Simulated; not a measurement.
**MoOF4: molecular dynamics**

- system: MoOF4
- method: RKS PBE/def2-SVP

The geometry comes from this level: PBE-D4/def2-SVP.

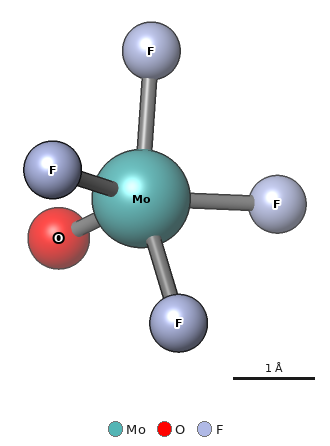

Figure 1. The starting structure (ball-and-stick view, seen at a tilt). Sticks mark near contacts. Bond lengths as drawn: F–Mo 1.85 Å and Mo–O 1.67 Å.

The input
```yaml
crystal:
  periodic: [false, false, false]
  atoms:
    - {symbol: Mo, position_ang: [0.000065, -0.000165, 0.043257]}
    - {symbol: O, position_ang: [0.002617, -0.006586, 1.708779]}
    - {symbol: F, position_ang: [1.789066, 0.013291, -0.440709]}
    - {symbol: F, position_ang: [-0.012263, 1.791418, -0.431094]}
    - {symbol: F, position_ang: [-1.790412, -0.009911, -0.435314]}
    - {symbol: F, position_ang: [0.010918, -1.788038, -0.444929]}
basis:
  gaussian: {orbitals: def2-SVP}
hamiltonian: {xc: {name: PBE}}
md: {timestep: 1 fs, n_steps: 15, ensemble: nvt_nose_hoover, temperature: 300, initial_velocities: maxwell_boltzmann, seed: 555}
scf: {omitted_lower_state_checks: [starts]}
```

Hardware: 4 threads of Arm Neoverse V2, 95 GiB of memory available, shared host.

Launched with:
```bash
dft run in.yaml --threads 4 --pin off --events-out ev --progress --plain --max-ram 3916MiB
```

Output
```
Functional definition: PBE
  name "PBE"
  cite "Perdew, Burke & Ernzerhof, Phys. Rev. Lett. 77, 3865 (1996) doi:10.1103/PhysRevLett.77.3865"
  parent pbe
  parameter kappa = 0.804
  parameter beta = 0.06672455060314922
  exchange = pbe_x(kappa = kappa, mu = beta*pi^2/3)
  correlation = pbe_c(beta = beta)
these checks for a lower state are left out or cut short: starts
1038 factors; their error is unknown
mean field evaluation 1: about -14739.7380 eV, gradient 9.6e1 eV
mean field evaluation 2: about -14457.3825 eV, gradient 3.2e2 eV
mean field evaluation 4: about -14750.1956 eV, gradient 5.5e1 eV
mean field evaluation 8: about -14755.6227 eV, gradient 1.9e0 eV
mean field evaluation 16: about -14755.5836 eV, gradient 1.1e-3 eV
mean field -14755.58364582 eV, -542.2576972901 hartree, gradient 6.2e-5 eV, S^2 0.000000; 0 other end points of the search recorded, 0 dependent functions left out
the calculation of the forces begins
reference -14755.58371947 eV, -542.2576999965 hartree; 29, 29 occupied and 72, 72 virtual orbitals, 1038 factors
md step     0: t =     0.00 fs  T =   300.0 K  F+E_penalty+E_count = -14755.58364582 eV  E_kin = 0.155112 eV  conserved = -14755.42853382 eV  (31 SCF iters)
these checks for a lower state are left out or cut short: starts, cluster_reference, orbital_swaps, neighbouring_geometries, increment
1038 factors; their error is unknown
mean field -14755.58268323 eV, -542.2576619157 hartree, gradient 7.0e-6 eV, S^2 0.000000; 0 other end points of the search recorded, 0 dependent functions left out
[... from here on the field's lines of each further geometry are left out, up to the last ...]
md step     1: t =     1.00 fs  T =   298.1 K  F+E_penalty+E_count = -14755.58268323 eV  E_kin = 0.154154 eV  conserved = -14755.42852907 eV  (33 SCF iters)
md step     2: t =     2.00 fs  T =   292.9 K  F+E_penalty+E_count = -14755.57993444 eV  E_kin = 0.151416 eV  conserved = -14755.42851885 eV  (33 SCF iters)
md step     3: t =     3.00 fs  T =   284.4 K  F+E_penalty+E_count = -14755.57556245 eV  E_kin = 0.147060 eV  conserved = -14755.42850337 eV  (32 SCF iters)
md step     4: t =     4.00 fs  T =   273.3 K  F+E_penalty+E_count = -14755.56980950 eV  E_kin = 0.141329 eV  conserved = -14755.42848451 eV  (33 SCF iters)
md step     5: t =     5.00 fs  T =   260.2 K  F+E_penalty+E_count = -14755.56297339 eV  E_kin = 0.134518 eV  conserved = -14755.42846372 eV  (33 SCF iters)
md step     6: t =     6.00 fs  T =   245.5 K  F+E_penalty+E_count = -14755.55538291 eV  E_kin = 0.126957 eV  conserved = -14755.42844261 eV  (33 SCF iters)
md step     7: t =     7.00 fs  T =   230.1 K  F+E_penalty+E_count = -14755.54737175 eV  E_kin = 0.118978 eV  conserved = -14755.42842278 eV  (33 SCF iters)
md step     8: t =     8.00 fs  T =   214.5 K  F+E_penalty+E_count = -14755.53925428 eV  E_kin = 0.110894 eV  conserved = -14755.42840546 eV  (33 SCF iters)
md step     9: t =     9.00 fs  T =   199.2 K  F+E_penalty+E_count = -14755.53130588 eV  E_kin = 0.102981 eV  conserved = -14755.42839152 eV  (33 SCF iters)
md step    10: t =    10.00 fs  T =   184.6 K  F+E_penalty+E_count = -14755.52374900 eV  E_kin = 0.095461 eV  conserved = -14755.42838129 eV  (33 SCF iters)
md step    11: t =    11.00 fs  T =   171.2 K  F+E_penalty+E_count = -14755.51674625 eV  E_kin = 0.088497 eV  conserved = -14755.42837506 eV  (32 SCF iters)
md step    12: t =    12.00 fs  T =   159.0 K  F+E_penalty+E_count = -14755.51039854 eV  E_kin = 0.082188 eV  conserved = -14755.42837245 eV  (33 SCF iters)
md step    13: t =    13.00 fs  T =   148.1 K  F+E_penalty+E_count = -14755.50474952 eV  E_kin = 0.076581 eV  conserved = -14755.42837295 eV  (32 SCF iters)
md step    14: t =    14.00 fs  T =   138.6 K  F+E_penalty+E_count = -14755.49979326 eV  E_kin = 0.071668 eV  conserved = -14755.42837591 eV  (33 SCF iters)
the calculation of the forces begins
reference -14755.49555781 eV, -542.2544601153 hartree; 29, 29 occupied and 72, 72 virtual orbitals, 1038 factors
these checks for a lower state are left out or cut short: starts
1038 factors; their error is unknown
mean field evaluation 128: about -14755.4955 eV, gradient 9.7e-6 eV
mean field -14755.49548416 eV, -542.2544574088 hartree, gradient 9.7e-6 eV, S^2 0.000000; 0 other end points of the search recorded, 0 dependent functions left out
the calculation of the forces begins
reference -14755.49555781 eV, -542.2544601153 hartree; 29, 29 occupied and 72, 72 virtual orbitals, 1038 factors
md step    15: t =    15.00 fs  T =   130.4 K  F+E_penalty+E_count = -14755.49548416 eV  E_kin = 0.067405 eV  conserved = -14755.42838065 eV  (13 SCF iters)
```

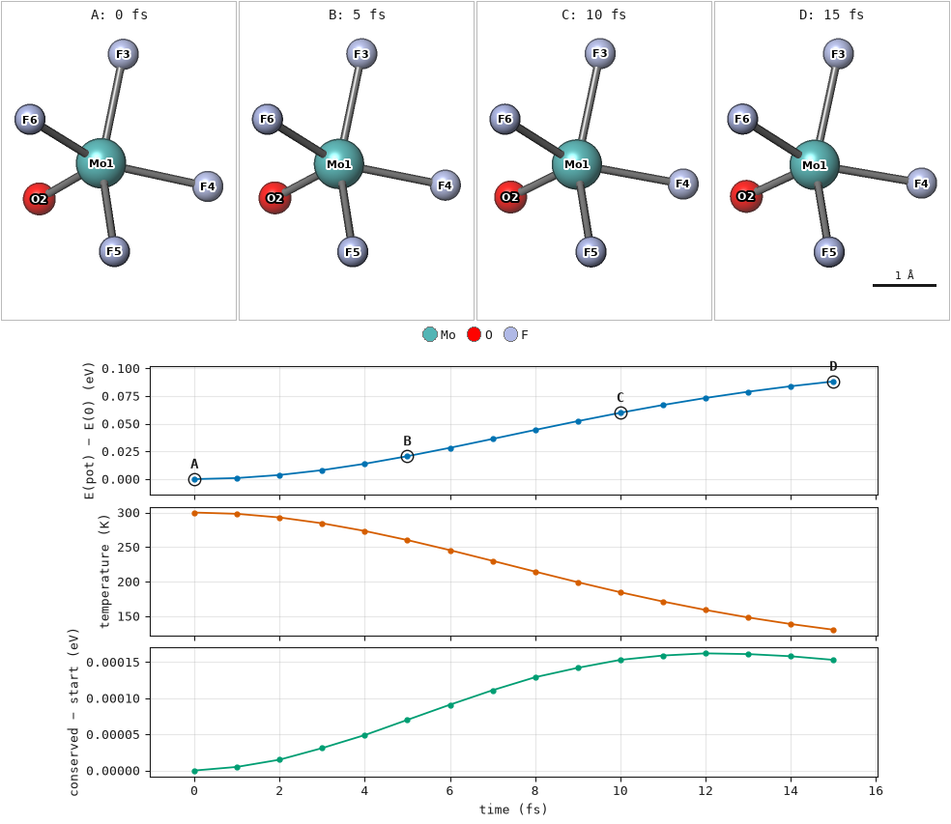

Figure 2. Frames of the molecular dynamics (ball-and-stick, seen at a tilt) above the curves, on which the letters mark them. The trajectory kept here has 16 frames over 15 fs. The temperature starts at 300 K, ranges from 130 to 300 K and averages 168 K over the second half. The potential energy ends 0.088 eV above its first value. The conserved quantity stays within 0.00016 eV. After an unweighted best fit of the last frame on the first, the root-mean-square displacement is 0.06 Å, and O2 has moved furthest (0.10 Å).

```
Total energy: -14755.49555781 eV, -542.2544601153 hartree
Atom 0 at    -0.014968     0.016051     0.054046 Å, force     0.940894    -1.267973    -0.151531 eV/Å
Atom 1 at     0.017165    -0.123499     1.717146 Å, force    -0.103838     0.588801    -0.058164 eV/Å
Atom 2 at     1.797135     0.030047    -0.467459 Å, force    -0.672521    -0.059700     0.276424 eV/Å
Atom 3 at     0.020942     1.760891    -0.486321 Å, force    -0.126723     0.870261     0.069210 eV/Å
Atom 4 at    -1.798794     0.004788    -0.455824 Å, force     0.078681    -0.030904     0.127180 eV/Å
Atom 5 at     0.041699    -1.772408    -0.403978 Å, force    -0.116493    -0.100486    -0.263119 eV/Å
Dipole moment:    -0.071564     0.060645    -0.003200 e Å
Checks for a lower state left out: starts
```

Trajectory as extended XYZ (Å, eV, eV/Å), 16 frames, from step=0 to step=15
```
6
Properties=species:S:1:pos:R:3:forces:R:3 step=0 time_fs=0.0 energy=-14755.58365 temperature=300.0
Mo    0.0001   -0.0002    0.0433    0.0000   0.0000  -0.0103
O     0.0026   -0.0066    1.7088    0.0000  -0.0001   0.0165
F     1.7891    0.0133   -0.4407    0.0085   0.0001  -0.0016
F    -0.0123    1.7914   -0.4311   -0.0001   0.0085  -0.0015
F    -1.7904   -0.0099   -0.4353   -0.0085   0.0000  -0.0015
F     0.0109   -1.7880   -0.4449    0.0001  -0.0084  -0.0016
6
Properties=species:S:1:pos:R:3:forces:R:3 step=1 time_fs=1.0 energy=-14755.58268 temperature=298.1
Mo   -0.0013    0.0014    0.0442    0.1277  -0.1610  -0.1265
O     0.0038   -0.0153    1.7081   -0.0092   0.0440   0.1124
F     1.7910    0.0145   -0.4430   -0.0860  -0.0043   0.0308
F    -0.0099    1.7874   -0.4347   -0.0102   0.1300  -0.0069
F    -1.7909   -0.0089   -0.4368   -0.0139  -0.0026   0.0075
F     0.0131   -1.7870   -0.4419   -0.0083  -0.0062  -0.0174
6
Properties=species:S:1:pos:R:3:forces:R:3 step=2 time_fs=2.0 energy=-14755.57993 temperature=292.9
Mo   -0.0027    0.0030    0.0452    0.2502  -0.3212  -0.2340
O     0.0049   -0.0240    1.7074   -0.0181   0.0872   0.2018
F     1.7929    0.0157   -0.4453   -0.1769  -0.0086   0.0624
F    -0.0075    1.7834   -0.4383   -0.0198   0.2516  -0.0131
F    -1.7914   -0.0079   -0.4384   -0.0187  -0.0050   0.0166
F     0.0153   -1.7859   -0.4388   -0.0167  -0.0040  -0.0336
6
Properties=species:S:1:pos:R:3:forces:R:3 step=3 time_fs=3.0 energy=-14755.57556 temperature=284.4
Mo   -0.0040    0.0046    0.0462    0.3659  -0.4779  -0.3291
O     0.0060   -0.0327    1.7069   -0.0266   0.1295   0.2807
F     1.7947    0.0169   -0.4475   -0.2629  -0.0129   0.0927
F    -0.0051    1.7796   -0.4419   -0.0290   0.3710  -0.0197
F    -1.7920   -0.0068   -0.4399   -0.0225  -0.0075   0.0256
F     0.0175   -1.7848   -0.4358   -0.0249  -0.0022  -0.0501
6
Properties=species:S:1:pos:R:3:forces:R:3 step=4 time_fs=4.0 energy=-14755.56981 temperature=273.3
Mo   -0.0053    0.0061    0.0471    0.4734  -0.6286  -0.4084
O     0.0072   -0.0412    1.7065   -0.0347   0.1710   0.3458
F     1.7964    0.0181   -0.4497   -0.3429  -0.0171   0.1213
F    -0.0028    1.7759   -0.4455   -0.0377   0.4858  -0.0262
F    -1.7925   -0.0058   -0.4414   -0.0251  -0.0099   0.0345
F     0.0197   -1.7837   -0.4328   -0.0330  -0.0011  -0.0670
6
Properties=species:S:1:pos:R:3:forces:R:3 step=5 time_fs=5.0 energy=-14755.56297 temperature=260.2
Mo   -0.0066    0.0075    0.0479    0.5715  -0.7705  -0.4694
O     0.0083   -0.0497    1.7064   -0.0424   0.2117   0.3942
F     1.7979    0.0192   -0.4519   -0.4161  -0.0213   0.1481
F    -0.0005    1.7725   -0.4492   -0.0461   0.5935  -0.0319
F    -1.7930   -0.0048   -0.4429   -0.0259  -0.0122   0.0433
F     0.0219   -1.7827   -0.4298   -0.0411  -0.0011  -0.0843
6
Properties=species:S:1:pos:R:3:forces:R:3 step=6 time_fs=6.0 energy=-14755.55538 temperature=245.5
Mo   -0.0078    0.0089    0.0488    0.6595  -0.9012  -0.5103
O     0.0093   -0.0580    1.7065   -0.0497   0.2519   0.4238
F     1.7991    0.0204   -0.4539   -0.4818  -0.0254   0.1726
F     0.0019    1.7694   -0.4528   -0.0540   0.6916  -0.0362
F    -1.7936   -0.0038   -0.4443   -0.0249  -0.0144   0.0521
F     0.0240   -1.7816   -0.4269   -0.0490  -0.0025  -0.1019
6
Properties=species:S:1:pos:R:3:forces:R:3 step=7 time_fs=7.0 energy=-14755.54737 temperature=230.1
Mo   -0.0089    0.0102    0.0495    0.7366  -1.0180  -0.5305
O     0.0104   -0.0662    1.7068   -0.0568   0.2915   0.4333
F     1.8002    0.0215   -0.4559   -0.5393  -0.0295   0.1948
F     0.0041    1.7667   -0.4565   -0.0618   0.7779  -0.0386
F    -1.7942   -0.0028   -0.4458   -0.0218  -0.0166   0.0608
F     0.0261   -1.7805   -0.4240   -0.0569  -0.0054  -0.1199
6
Properties=species:S:1:pos:R:3:forces:R:3 step=8 time_fs=8.0 energy=-14755.53925 temperature=214.5
Mo   -0.0100    0.0113    0.0503    0.8025  -1.1188  -0.5303
O     0.0114   -0.0742    1.7074   -0.0636   0.3308   0.4227
F     1.8010    0.0227   -0.4578   -0.5884  -0.0335   0.2145
F     0.0064    1.7643   -0.4602   -0.0694   0.8502  -0.0384
F    -1.7948   -0.0018   -0.4472   -0.0165  -0.0186   0.0695
F     0.0282   -1.7795   -0.4212   -0.0647  -0.0101  -0.1380
6
Properties=species:S:1:pos:R:3:forces:R:3 step=9 time_fs=9.0 energy=-14755.53131 temperature=199.2
Mo   -0.0110    0.0124    0.0509    0.8568  -1.2017  -0.5108
O     0.0124   -0.0821    1.7083   -0.0701   0.3697   0.3926
F     1.8014    0.0238   -0.4595   -0.6285  -0.0374   0.2316
F     0.0086    1.7624   -0.4639   -0.0769   0.9068  -0.0350
F    -1.7954   -0.0008   -0.4486   -0.0089  -0.0206   0.0780
F     0.0303   -1.7784   -0.4185   -0.0724  -0.0168  -0.1563
6
Properties=species:S:1:pos:R:3:forces:R:3 step=10 time_fs=10.0 energy=-14755.52375 temperature=184.6
Mo   -0.0119    0.0133    0.0516    0.8995  -1.2651  -0.4744
O     0.0133   -0.0897    1.7094   -0.0765   0.4083   0.3446
F     1.8016    0.0249   -0.4612   -0.6595  -0.0413   0.2460
F     0.0108    1.7609   -0.4676   -0.0845   0.9462  -0.0281
F    -1.7959    0.0001   -0.4499    0.0010  -0.0225   0.0865
F     0.0323   -1.7774   -0.4158   -0.0800  -0.0256  -0.1747
6
Properties=species:S:1:pos:R:3:forces:R:3 step=11 time_fs=11.0 energy=-14755.51675 temperature=171.2
Mo   -0.0127    0.0141    0.0521    0.9306  -1.3078  -0.4238
O     0.0142   -0.0970    1.7107   -0.0826   0.4463   0.2814
F     1.8014    0.0260   -0.4627   -0.6812  -0.0452   0.2577
F     0.0129    1.7599   -0.4713   -0.0923   0.9674  -0.0171
F    -1.7965    0.0011   -0.4512    0.0130  -0.0243   0.0949
F     0.0343   -1.7763   -0.4132   -0.0875  -0.0365  -0.1930
6
Properties=species:S:1:pos:R:3:forces:R:3 step=12 time_fs=12.0 energy=-14755.51040 temperature=159.0
Mo   -0.0134    0.0148    0.0527    0.9501  -1.3293  -0.3625
O     0.0150   -0.1041    1.7122   -0.0885   0.4837   0.2058
F     1.8008    0.0270   -0.4641   -0.6934  -0.0489   0.2665
F     0.0150    1.7595   -0.4751   -0.1004   0.9701  -0.0019
F    -1.7971    0.0020   -0.4524    0.0271  -0.0260   0.1032
F     0.0362   -1.7753   -0.4107   -0.0949  -0.0495  -0.2112
6
Properties=species:S:1:pos:R:3:forces:R:3 step=13 time_fs=13.0 energy=-14755.50475 temperature=148.1
Mo   -0.0140    0.0154    0.0531    0.9581  -1.3295  -0.2941
O     0.0158   -0.1109    1.7138   -0.0940   0.5201   0.1215
F     1.8000    0.0281   -0.4654   -0.6960  -0.0526   0.2726
F     0.0170    1.7595   -0.4789   -0.1088   0.9543   0.0176
F    -1.7977    0.0030   -0.4536    0.0429  -0.0277   0.1114
F     0.0381   -1.7743   -0.4084   -0.1022  -0.0646  -0.2290
6
Properties=species:S:1:pos:R:3:forces:R:3 step=14 time_fs=14.0 energy=-14755.49979 temperature=138.6
Mo   -0.0145    0.0158    0.0536    0.9550  -1.3087  -0.2226
O     0.0165   -0.1174    1.7155   -0.0991   0.5553   0.0323
F     1.7987    0.0291   -0.4665   -0.6891  -0.0562   0.2759
F     0.0190    1.7599   -0.4826   -0.1176   0.9206   0.0413
F    -1.7983    0.0039   -0.4548    0.0602  -0.0293   0.1194
F     0.0399   -1.7733   -0.4061   -0.1094  -0.0817  -0.2463
6
Properties=species:S:1:pos:R:3:forces:R:3 step=15 time_fs=15.0 energy=-14755.49548 temperature=130.4
Mo   -0.0150    0.0161    0.0540    0.9409  -1.2680  -0.1515
O     0.0172   -0.1235    1.7171   -0.1038   0.5888  -0.0582
F     1.7971    0.0300   -0.4675   -0.6725  -0.0597   0.2764
F     0.0209    1.7609   -0.4863   -0.1267   0.8703   0.0692
F    -1.7988    0.0048   -0.4558    0.0787  -0.0309   0.1272
F     0.0417   -1.7724   -0.4040   -0.1165  -0.1005  -0.2631
```

Key numbers

- outcome: finished
- mean temperature over the second half: 168 K
- trajectory: 15 steps, 15 fs
- ensemble: nvt_nose_hoover
- temperature in the input: 300 K
- time step: 1 fs
- potential energy (last step): −14755.4956 eV
- SCF solution under orbital rotations (last step): stable
- largest force (length of the vector) (last step): 1.586 eV/Å
- dipole moment (last step): 0.45 D
- wall time: 16 s (CPU time 60 s)
- peak memory: 0.39 GiB

Notes

So short a trajectory is not equilibrated. The temperature stays far from the 300 K of the thermostat over the second half: the run isn't equilibrated.
